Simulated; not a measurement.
**Run report: CH6Se, single-point calculation**

- system: CH6Se
- method: RKS B3LYP-D4/def2-TZVPPD

The geometry: rigid move from PBE0-D4/def2-TZVP.

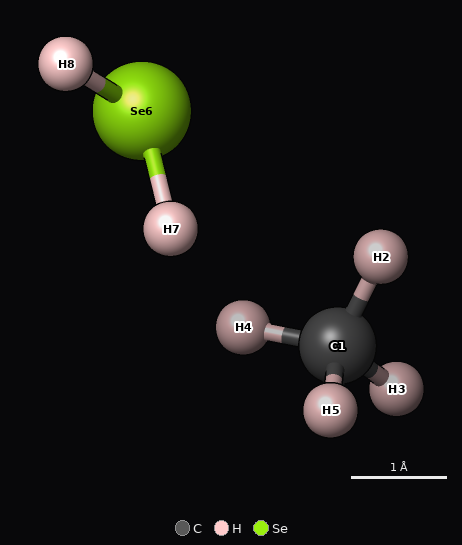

**Figure 1.** The structure (ball-and-stick view, seen at a tilt; atoms are numbered from 1 in the order of the input).

**Input**
```yaml
crystal:
  periodic: [false, false, false]
  atoms:
    - {symbol: C, position_ang: [-0.097899, -0.002876, -1.508560]}
    - {symbol: H, position_ang: [0.861897, -0.325633, -1.105240]}
    - {symbol: H, position_ang: [-0.003764, 0.154291, -2.582584]}
    - {symbol: H, position_ang: [-0.401406, 0.929350, -1.032289]}
    - {symbol: H, position_ang: [-0.849152, -0.769844, -1.320433]}
    - {symbol: Se, position_ang: [0.554265, 0.444501, 1.994410]}
    - {symbol: H, position_ang: [-0.434551, -0.555932, 1.579734]}
    - {symbol: H, position_ang: [0.333791, 0.125043, 3.409546]}
basis:
  gaussian: {orbitals: "def2-TZVPPD.json"}
hamiltonian: {xc: {name: B3LYP}, dispersion: d4}
```

Launched with:
```bash
dft run in.yaml --threads 4 --pin off --events-out ev --progress --plain --max-ram 9574MiB
```

**The program's output**
```
Functional definition: B3LYP
  name "B3LYP"
  cite "Stephens, Devlin, Chabalowski & Frisch, J. Phys. Chem. 98, 11623 (1994) doi:10.1021/j100096a001"
  cite "Becke, Phys. Rev. A 38, 3098 (1988) doi:10.1103/PhysRevA.38.3098"
  cite "Lee, Yang & Parr, Phys. Rev. B 37, 785 (1988) doi:10.1103/PhysRevB.37.785"
  cite "Vosko, Wilk & Nusair, Can. J. Phys. 58, 1200 (1980) doi:10.1139/p80-159"
  parameter a0 = 0.2
  parameter ax = 0.72
  parameter ac = 0.81
  exchange = (1 - a0 - ax)*slater_x + ax*b88_x + a0*exact_x
  correlation = (1 - ac)*vwn_rpa_c + ac*lyp_c
972 factors; their error is unknown
mean field evaluation 1: about -66480.4068 eV, gradient 5.1e1 eV
mean field evaluation 2: about -66478.3546 eV, gradient 5.4e1 eV
mean field evaluation 4: about -66486.1575 eV, gradient 8.0e-1 eV
mean field evaluation 8: about -66486.3762 eV, gradient 4.7e-1 eV
mean field evaluation 16: about -66486.3764 eV, gradient 1.9e-5 eV
mean field -66486.37638968 eV, -2443.3292662363 hartree, gradient 1.9e-5 eV, S^2 0.000000; 0 other end points of the search recorded, 0 dependent functions left out
reference -66486.37667350 eV, -2443.3292766662 hartree; 23, 23 occupied and 173, 173 virtual orbitals, 972 factors
Total energy: -66486.50357549 eV, -2443.3339402286 hartree
```

**Key numbers**

| quantity | value |
| --- | --- |
| outcome | converged |
| total energy | −66486.5036 eV |
| mean-field energy | −66486.3767 eV |
| dispersion energy | −0.1269 eV |
| SCF solution under orbital rotations | stable |
| hardware | 4 threads of Arm Neoverse V1, 23 GiB of memory available, shared host |
| wall time | 1.8 s (CPU time 6.5 s) |
| peak memory | 0.41 GiB |
